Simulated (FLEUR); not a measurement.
System: In, space group P6_3/mmc (No. 194).

Starting cell:
```
CELL_PARAMETERS angstrom
3.33548 0.00000 0.00000
-1.66774 2.88861 0.00000
0.00000 0.00000 5.50914
ATOMIC_POSITIONS crystal
In 0.66667 0.33333 0.75000
In 0.33333 0.66667 0.25000
```

Calculation (FLEUR MaX-R8.1 (later development tree)): all-electron LAPW DFT, no spin polarisation; energies at scaled volumes of the given cell, shape and fractions fixed, counted from the fit's minimum, third-order Birch-Murnaghan fit. Level: r2SCAN.

- k mesh: 9×9×5
- occupations: Fermi–Dirac
- smearing width: 0.05 eV
- potentials: all electron
- program settings: basis FLAPW, kmax 4.1 1/bohr

Predict the energy against volume. The volume takes the values 24.95, 25.48, 26.54, 27.60, 28.13 Å³/atom.

A third-order Birch–Murnaghan fit gives V0 = 26.41 Å³/atom, B0 = 40.7 GPa and B′ = 5.7. The energy is 11.68 meV/atom at volume 24.95 Å³/atom and 12.38 meV/atom at 28.13 Å³/atom; the lowest computed point is at volume 26.54 Å³/atom (0.04 meV/atom), and no other minimum shows among the points.

```json
{"volume (Å³/atom)": "24.95", "energy (meV/atom)": "11.68"}
{"volume (Å³/atom)": "25.48", "energy (meV/atom)": "4.56"}
{"volume (Å³/atom)": "26.54", "energy (meV/atom)": "0.04"}
{"volume (Å³/atom)": "27.60", "energy (meV/atom)": "6.23"}
{"volume (Å³/atom)": "28.13", "energy (meV/atom)": "12.38"}
```

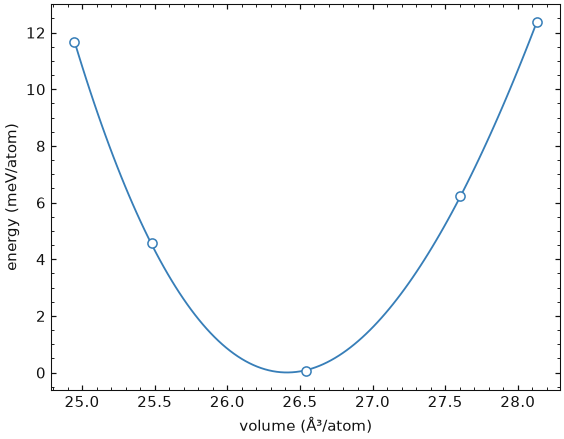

Caveats: shape and atomic fractions are frozen while scaling, which makes layered, chain and framework solids too stiff.
